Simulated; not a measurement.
Single-point calculation of Mg₂FeH₆ (charge +0.5)

System: Mg₂FeH₆ (Fm-3m, 9 atoms in the cell, total charge +0.5).
Method: DFT PBE, scalar-relativistic, plane waves, PAW, spin-polarised.

The structure derives from an entry of the Crystallography Open Database. Figures and captions count atoms from 1; the log counts them from 0 in places.

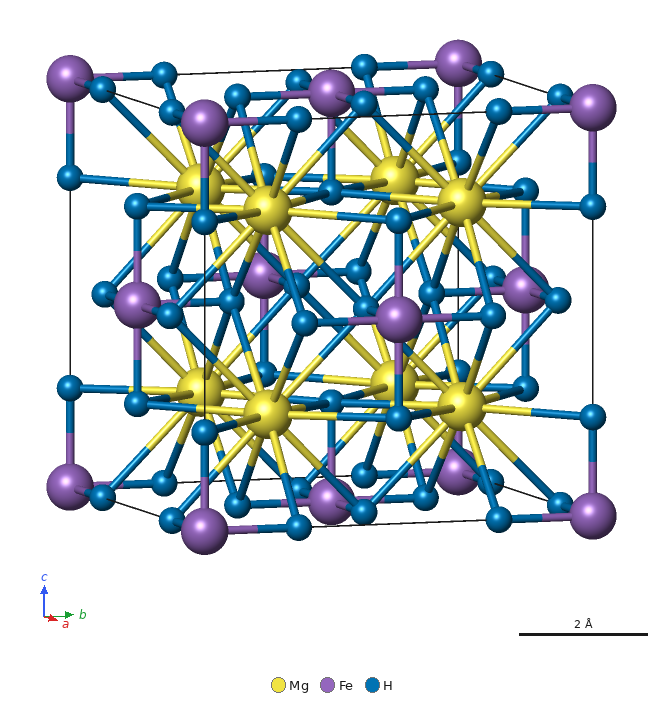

The structure (ball-and-stick view of the cell 4 times as large as that of the calculation, set on its symmetry axes, seen slightly off an axis).

Results in brief:

| quantity | value |
| --- | --- |
| outcome | converged |
| space group (tolerance 0.01 Å) | Fm-3m (225) |
| electrons treated | 41.500 |
| free energy | −8429.2994 eV |
| Fermi energy | 6.526 eV |
| gap on the k-point mesh | none (metallic) |
| net moment of the cell | 0.50 μB |
| integrated absolute moment | 0.68 μB |
| pressure | 6.34 GPa |
| largest force (length of the vector) | 0.126 eV/Å |
| hardware | 2 threads of Arm Neoverse N1, 98 GiB of memory available, shared host |
| wall time | 75 s (CPU time 2.5 min) |
| peak memory | 0.45 GiB |

Remarks:

Warnings of the run: spin is on but no starting moments are given.

Input file:
```yaml
crystal:
  lattice:
    - [0.0, 3.215, 3.215]
    - [3.215, 0.0, 3.215]
    - [3.215, 3.215, 0.0]
  atoms:
    - { symbol: Mg, position: [0.25, 0.25, 0.25] }
    - { symbol: Mg, position: [0.75, 0.75, 0.75] }
    - { symbol: Fe, position: [0.0, 0.0, 0.0] }
    - { symbol: H, position: [0.758, 0.242, 0.242] }
    - { symbol: H, position: [0.242, 0.758, 0.242] }
    - { symbol: H, position: [0.242, 0.758, 0.758] }
    - { symbol: H, position: [0.758, 0.242, 0.758] }
    - { symbol: H, position: [0.242, 0.242, 0.758] }
    - { symbol: H, position: [0.758, 0.758, 0.242] }
magnetization:
  spin_polarized: true
total_charge: 0.5
basis:
  ecutwfc: 420
  fft_grid_basis: typed
kpoints:
  mp_grid: { grid: [10, 10, 10] }
hamiltonian:
  xc: pbe
  pseudopotentials: { kind: paw }
scf:
  occupations: { method: gaussian, width: 0.05 }
output:
  forces: true
  stress: true
  eigenvalues: true
  bader: true
  write_density: true
  volumetric_format: npy
  populations: true
```

Launched with:
```bash
dft run input.yaml --threads 2 --pin off --max-ram 4096MiB --backend cpu --events-out ev --progress --plain --runs-dir out
```

The program's output:
```
band count auto-derived: 32 (N_el = 41.5; filled up to band 21; 30 by the electrons, moments and atoms)
Engine: dft, aarch64-unknown-linux-gnu
Pseudopotentials: kind: paw
Pseudopotential: Mg, paw, valence charge 10, recommended cutoff 420 eV (normal), Mg.paw
Pseudopotential: Fe, paw, valence charge 16, recommended cutoff 420 eV (normal), Fe.paw
Pseudopotential: H, paw, valence charge 1, recommended cutoff 420 eV (normal), H.paw
Functional definition: PBE
  parameter kappa = 0.804
  parameter beta = 0.06672455060314922
  exchange = pbe_x(kappa = kappa, mu = beta*pi^2/3)
  correlation = pbe_c(beta = beta)
Crystal: 9 atoms, lattice volume = 66.462 Å³
Basis set: ecut = 420 eV, 1291 PW (Γ), exchange–correlation on 64×64×64 points (8 copies of the dense FFT grid, shifted against one another)
Bands: 32, of which v1, the nominal top of the filled ones, is band 21 counted from 1 (20 counted from 0)
Symmetry: 48 space group operations
Space group: Fm-3m (ITA 225), of the structure as read, at distance tolerance 4.1e-5 Å
k-points: 47 of 1000
Non-local potential: Mg, projectors of the file, l = 0: 3, l = 1: 2, l = 2: 1
Non-local potential: Fe, projectors of the file, l = 0: 3, l = 1: 2, l = 2: 3, l = 3: 1
Non-local potential: H, projectors of the file, l = 0: 2, l = 1: 1
PAW form: soft (Blöchl's): semilocal exchange-correlation on the pseudo side does not see the compensation charge
PAW one-centre angular grid: Mg, 110 points (default); XC on 64 Gauss nodes
PAW one-centre angular grid: Fe, 590 points (default); XC on 64 Gauss nodes
PAW one-centre angular grid: H, 110 points (default); XC on 64 Gauss nodes
Initial density: superposition of atomic densities (chi_scale 0.1, normalization cell, long waves kept (reshape's long-wave potential 0.02 eV rms))
Initial wavefunctions: pseudopotential atomic-orbital guess
Functional: x = pbe(κ = 0.804, μ = 0.2195149727645171), c = pbe(β = 0.06672455060314922)
SCF iter   1: F=—  HF=-8432.011132 eV  |F-HF|=—  |Δ(HF+E_count)|=         —  Δρ=5.83e-2 (↑5.83e-2 ↓5.83e-2)  dr2=1.46e1  dr2_m=0.00e0  M=0.000 μB ∫|m|=0.000 μB  β_m=0.30  ethr=3.10e-3  ⟨swp⟩=5.7  Hψ=6363  notcnv=0  defer=12
preconditioner: auto → Kerker (q_TF=auto, 2.522 Å⁻¹)  [metal: Δε(μ)=0.021 eV  Ē_g=11.826 eV  σ=0.050 eV  W_gap=0.23  n_scr=14 (ndim 8)  ℏωp=19.1 eV  f_vac=0.000  D(μ)=20.05/eV (n_scr^D=458)]
spin=Collinear: Kerker preconditioning applied to the charge; magnetization (m = ρ↑ − ρ↓) channel mixes plain (no charge-response kernel on spin).
SCF iter   2: F=—  HF=-8430.557731 eV  |F-HF|=—  |Δ(HF+E_count)|=    1.45e0  Δρ=4.51e-2 (↑4.51e-2 ↓4.51e-2)  dr2=3.90e0  dr2_m=0.00e0  M=0.000 μB ∫|m|=0.000 μB  β_m=0.31  ethr=3.10e-3  ⟨swp⟩=2.6  Hψ=3127  notcnv=0  defer=211
SCF iter   3: F=—  HF=-8430.029565 eV  |F-HF|=—  |Δ(HF+E_count)|=   5.28e-1  Δρ=2.59e-2 (↑2.59e-2 ↓2.59e-2)  dr2=2.84e0  dr2_m=0.00e0  M=0.000 μB ∫|m|=0.000 μB  β_m=0.15  ethr=3.10e-3  ⟨swp⟩=2.0  Hψ=2411  notcnv=0  defer=212
SCF iter   4: F=—  HF=-8429.556997 eV  |F-HF|=—  |Δ(HF+E_count)|=   4.73e-1  Δρ=1.86e-2 (↑1.86e-2 ↓1.86e-2)  dr2=1.08e0  dr2_m=0.00e0  M=0.000 μB ∫|m|=0.000 μB  β_m=0.49  ethr=3.10e-3  ⟨swp⟩=2.1  Hψ=1601  notcnv=0  defer=212
SCF iter   5: F=—  HF=-8428.373736 eV  |F-HF|=—  |Δ(HF+E_count)|=    1.18e0  Δρ=4.92e-2 (↑3.61e-2 ↓4.92e-2)  dr2=1.28e-1  dr2_m=1.09e0  M=1.134 μB ∫|m|=1.134 μB  ethr=2.60e-3  ⟨swp⟩=2.0  Hψ=2477  notcnv=0  defer=216
Mixer restart at iter 5: flushing history
SCF iter   6: F=—  HF=-8429.268318 eV  |F-HF|=—  |Δ(HF+E_count)|=         —  Δρ=1.51e-2 (↑1.51e-2 ↓9.51e-3)  dr2=3.91e-2  dr2_m=8.69e-2  M=0.500 μB ∫|m|=0.738 μB  β_m=0.49  ethr=3.08e-4  ⟨swp⟩=3.5  Hψ=6094  notcnv=0  defer=368
SCF iter   7: F=—  HF=-8429.293975 eV  |F-HF|=—  |Δ(HF+E_count)|=   2.57e-2  Δρ=1.09e-2 (↑3.48e-3 ↓1.09e-2)  dr2=6.50e-2  dr2_m=2.74e-2  M=0.500 μB ∫|m|=0.716 μB  β_m=0.62  ethr=9.42e-5  ⟨swp⟩=2.0  Hψ=4838  notcnv=0  defer=422
SCF iter   8: F=—  HF=-8429.314990 eV  |F-HF|=—  |Δ(HF+E_count)|=   2.10e-2  Δρ=1.19e-2 (↑1.19e-2 ↓5.77e-3)  dr2=1.63e-1  dr2_m=6.69e-3  M=0.500 μB ∫|m|=0.705 μB  β_m=0.53  ethr=9.42e-5  ⟨swp⟩=2.3  Hψ=4924  notcnv=0  defer=422
SCF iter   9: F=—  HF=-8429.298715 eV  |F-HF|=—  |Δ(HF+E_count)|=   1.63e-2  Δρ=7.75e-4 (↑7.75e-4 ↓7.38e-4)  dr2=2.26e-3  dr2_m=1.13e-4  M=0.500 μB ∫|m|=0.685 μB  β_m=0.76  ethr=9.42e-5  ⟨swp⟩=2.1  Hψ=5518  notcnv=0  defer=427
SCF iter  10: F=—  HF=-8429.299338 eV  |F-HF|=—  |Δ(HF+E_count)|=   6.22e-4  Δρ=2.72e-4 (↑1.43e-4 ↓2.72e-4)  dr2=1.46e-4  dr2_m=4.44e-6  M=0.500 μB ∫|m|=0.675 μB  β_m=0.88  ethr=5.45e-6  ⟨swp⟩=2.0  Hψ=3397  notcnv=0  defer=428
SCF iter  11: F=—  HF=-8429.299381 eV  |F-HF|=—  |Δ(HF+E_count)|=   4.28e-5  Δρ=2.07e-4 (↑1.14e-4 ↓2.07e-4)  dr2=7.75e-5  dr2_m=1.61e-6  M=0.500 μB ∫|m|=0.675 μB  β_m=0.94  ethr=3.52e-7  ⟨swp⟩=2.0  Hψ=2788  notcnv=0  defer=428
SCF iter  12: F=—  HF=-8429.299380 eV  |F-HF|=—  |Δ(HF+E_count)|=   8.87e-7  Δρ=9.78e-5 (↑9.78e-5 ↓7.66e-5)  dr2=1.80e-5  dr2_m=7.55e-8  M=0.500 μB ∫|m|=0.676 μB  β_m=0.97  ethr=1.87e-7  ⟨swp⟩=2.0  Hψ=3347  notcnv=0  defer=428
SCF iter  13: F=—  HF=-8429.299379 eV  |F-HF|=—  |Δ(HF+E_count)|=   1.02e-6  Δρ=4.72e-5 (↑4.72e-5 ↓3.94e-5)  dr2=4.25e-6  dr2_m=1.03e-8  M=0.500 μB ∫|m|=0.676 μB  β_m=0.86  ethr=4.33e-8  ⟨swp⟩=1.0  Hψ=2580  notcnv=0  defer=428
SCF iter  14: F=-8429.299378 eV  HF=-8429.299378 eV  |F-HF|=4.04e-8  |Δ(HF+E_count)|=   5.80e-7  Δρ=5.84e-6 (↑5.84e-6 ↓4.55e-6)  dr2=6.65e-8  dr2_m=3.88e-10  M=0.500 μB ∫|m|=0.676 μB  ethr=2.41e-10  ⟨swp⟩=8.4  Hψ=15541  notcnv=0
SCF 1 converged in 14 iterations: F = -8429.299378 eV  dr2 = 6.65e-8
  greatest PAW one-centre occupation: 1.001 electrons in one spin orbital (limit 2), on the Fe atom at site 2 (counted from 0), in its partial waves of l = 0
```

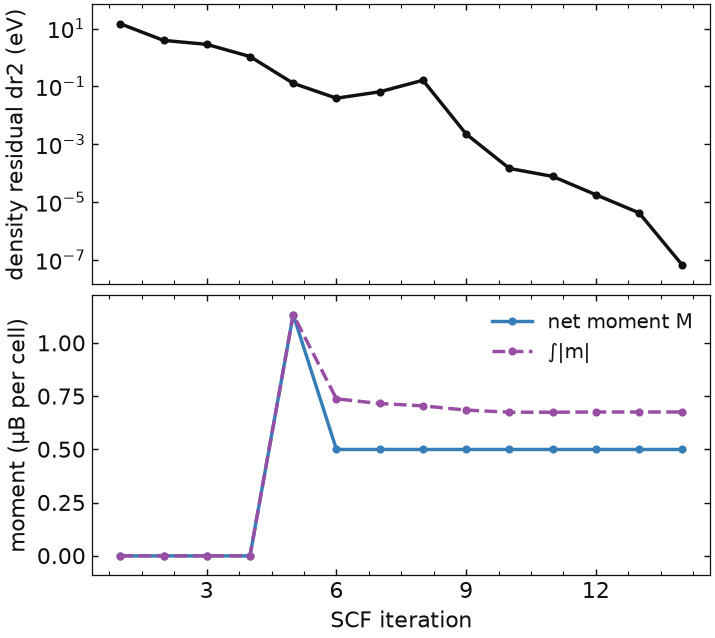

Convergence of the self-consistent field: density residual dr2 and magnetic moment against the SCF iteration. The residual comes down, with one marked jump up, by a factor of about 2.5, at step 8. The net moment goes from 0.0 to 0.5 μB per cell, with excursions between 0.0 and 1.1 on the way.

```
SCF converged after 14 iterations
Magnetization: 0.5000 μB (21.0000 up, 20.5000 down)
Absolute magnetization: 0.6759 μB (∫|ρ↑−ρ↓|, with the PAW one-centre terms)
Spin contamination: 0.0066 ħ² per cell (⟨S²⟩ above its minimum at these occupations)
Per-site moments (μB) at R_I (Å): [(-0.004990820506464461, 0.9379962092349439), (-0.004990820506464124, 0.9379962092349441), (0.4285878584902405, 0.6418747499999998), (-0.003867198696883629, 0.6418747499999999), (-0.0038671986968836724, 0.6418747499999999), (-0.0038671986968837153, 0.6418747499999998), (-0.003867198696883641, 0.6418747499999998), (-0.0038671986968834763, 0.6418747499999999), (-0.0038671986968835744, 0.6418747499999998)]
Free energy (F): -8429.299378 eV
Harris-Foulkes:  -8429.299378 eV  (|F-HF|=4.04e-8)
Internal energy: -8429.292538 eV  (E = F + TS)
E sigma→0 (E₀):  -8429.295958 eV
Entropy (-TS):   -0.006840 eV (-0.760 meV/atom)
Fermi energy:    6.525806 eV
--- Per-component energies (eV) ---
  E_band       = -1059.188269
  E_kinetic    = 589.808173
  E_local      = -6346.470154  (includes V_loc(G=0)·N_el)
  E_nonlocal   = 404.760197
  E_hartree    = 2470.778401
  E_xc         = -230.936247
  E_vxc        = -298.114938  (∫ρ·V_xc dr)
  E_paw        = -1948.867326  (= ΣΔE_a)
  E_vpaw       = -350.732739  (= ΣTr[D̂ρ^β])
  E_aug_tail   = -0.007549  (compensation charges beyond the density's cutoff)
  E_ewald      = -3368.358033
  E_smearing   = -0.006840  (= −TS)
  E_closure    = -0.000000  (closes the sum)
  E_deformation_potential = 7.512239  (in the stress; not in F)
  Σ components = -8429.299378   (vs F -8429.299378, Δ=0.00e0)
--- Forces (eV/Å), atoms counted from 1 ---
  atom   1  Mg     0.00000000     0.00000000     0.00000000
  atom   2  Mg    -0.00000000     0.00000000    -0.00000000
  atom   3  Fe    -0.00000000     0.00000000     0.00000000
  atom   4  H      0.12551921    -0.00000000     0.00000000
  atom   5  H      0.00000000     0.12551921     0.00000000
  atom   6  H     -0.12551921     0.00000000    -0.00000000
  atom   7  H     -0.00000000    -0.12551921     0.00000000
  atom   8  H      0.00000000    -0.00000000     0.12551921
  atom   9  H     -0.00000000    -0.00000000    -0.12551921
  max |Σ_I F_I| component: 5.55e-17 eV/Å
--- Stress (GPa, compression-positive) ---
        6.336747       0.000000       0.000000
       -0.000000       6.336747      -0.000000
        0.000000      -0.000000       6.336747
  P = ⅓ Tr σ = 6.3367 GPa (63.367 kbar)
--- Band table (eV; the first three rows and the last of 94) ---
  k-point 0 ↑: bands = ["-79.6834", "-68.0377", "-68.0351", "-45.7537", "-45.7537", "-45.7537", "-34.8004", "-34.8004", "-34.8004", "-34.7876", "-34.7876", "-34.7876", "-2.5698", "3.2121", "3.2121", "4.5394", "4.5394", "4.5394", "5.4686", "5.4686", "5.4686", "11.6858", "11.6858", "11.8639", "11.8639", "11.8639", "13.0263", "13.8692", "13.8692", "13.8692", "13.9378", "16.7167"]
  k-point 1 ↑: bands = ["-79.6834", "-68.0376", "-68.0352", "-45.7537", "-45.7537", "-45.7537", "-34.8001", "-34.8001", "-34.8001", "-34.7880", "-34.7879", "-34.7879", "-2.4681", "3.1604", "3.1604", "4.1121", "4.5538", "4.5538", "5.5299", "5.5299", "5.5551", "11.3307", "11.3307", "11.7059", "11.9712", "11.9712", "13.3234", "13.4436", "14.4057", "14.4057", "14.4810", "17.3220"]
  k-point 2 ↑: bands = ["-79.6834", "-68.0374", "-68.0353", "-45.7538", "-45.7537", "-45.7537", "-34.7993", "-34.7992", "-34.7992", "-34.7891", "-34.7889", "-34.7889", "-2.1665", "3.0366", "3.0366", "3.1864", "4.6054", "4.6054", "5.6307", "5.6589", "5.6589", "10.7456", "10.7456", "11.4184", "12.3015", "12.3015", "12.6963", "14.1462", "15.4978", "15.4978", "15.7997", "18.5926"]
  k-point 46 ↓: bands = ["-79.0813", "-68.0400", "-68.0397", "-45.1646", "-45.1646", "-45.1645", "-34.8073", "-34.8065", "-34.8005", "-34.7957", "-34.7898", "-34.7894", "0.3408", "1.1962", "1.9046", "2.3867", "3.3431", "4.3277", "6.0859", "6.4086", "6.6083", "9.3854", "11.0648", "11.3486", "12.5151", "15.6554", "15.9779", "16.2641", "16.6360", "17.6702", "18.4446", "18.5368"]
--- Löwdin populations: 9 sites ---
  site symbol       q [e]    m [muB]
     0     Mg      8.5538    -0.0146
     1     Mg      8.5538    -0.0146
     2     Fe     15.9352     0.5999
     3      H      1.3442    -0.0091
     4      H      1.3442    -0.0091
     5      H      1.3442    -0.0091
     6      H      1.3442    -0.0091
     7      H      1.3442    -0.0091
     8      H      1.3442    -0.0091
  spilling = 0.009441 (of n_electrons = 41.500000)
--- Bader charges: 9 sites ---
  site symbol  charge [e]  shift [e]    m [muB]
     0     Mg      1.6807     0.0000    -0.0068
     1     Mg      1.6807     0.0000    -0.0068
     2     Fe      0.1650     0.0066     0.5765
     3      H     -0.5044     0.0011    -0.0105
     4      H     -0.5044     0.0011    -0.0105
     5      H     -0.5044     0.0011    -0.0105
     6      H     -0.5044     0.0011    -0.0105
     7      H     -0.5044     0.0011    -0.0105
     8      H     -0.5044     0.0011    -0.0105
  estimated error of the sums over rays = 3.6e-4 e
```

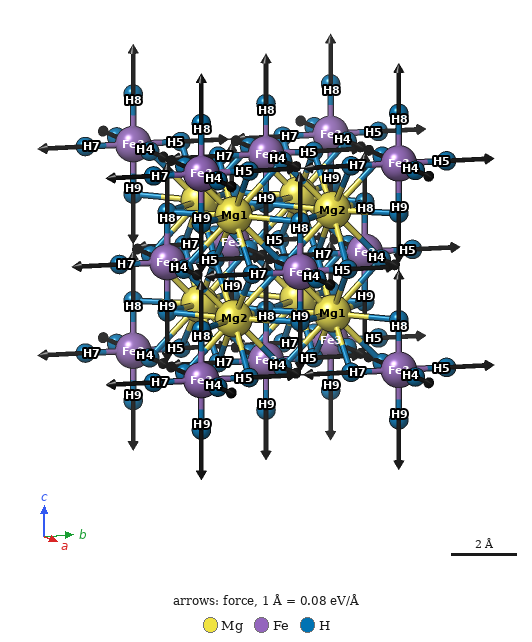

Forces on the atoms as black arrows (ball-and-stick view of the cell 4 times as large as that of the calculation, set on its symmetry axes, seen slightly off an axis; bonded neighbours outside the cell are drawn too; atoms are numbered from 1 in the order of the input). The largest act on all 6 H atoms (0.13 eV/Å). The geometry is not a stationary point of this energy.

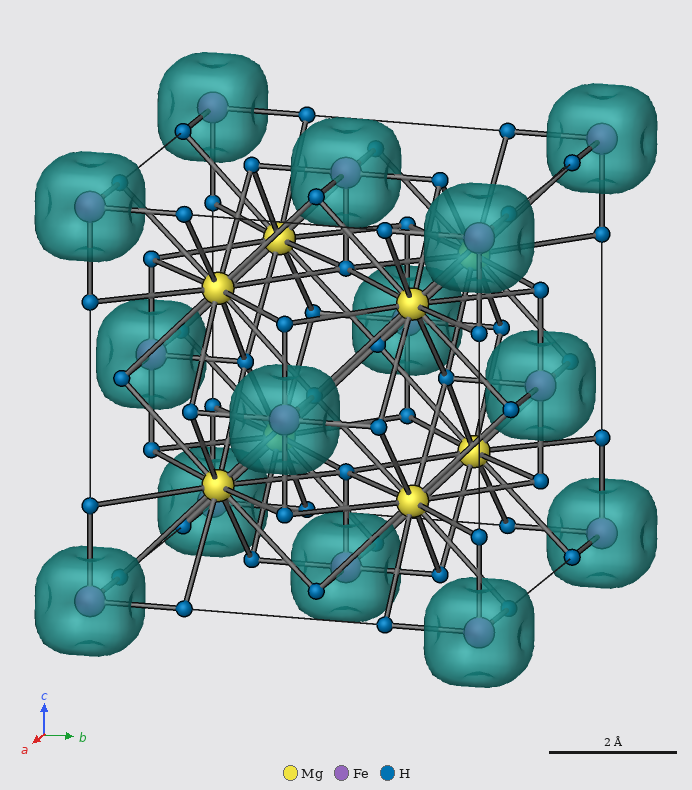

Isosurfaces of the magnetisation density (up minus down) at +0.03 (teal) and −0.03 e/Å³ (pink), seen slightly off an axis. Sticks mark near contacts. The outline is the cell set on symmetry axes. The cell of the calculation (9 atoms) carries 0.5 μB net. Only one sign reaches the isovalue. In a PAW calculation such maps are meaningful between the atoms, not at the nuclei.

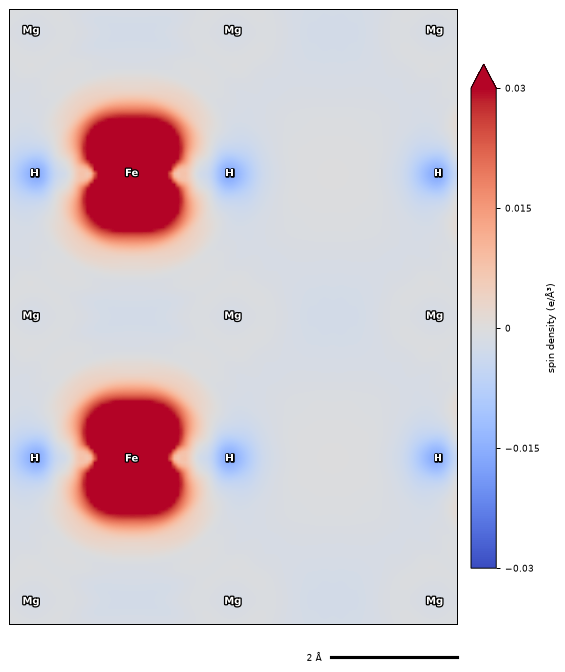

Magnetisation density (up minus down) on the (101) plane of the conventional cell. The section cuts through Mg, Fe and H sites. The cell of the calculation (9 atoms) carries 0.5 μB net.
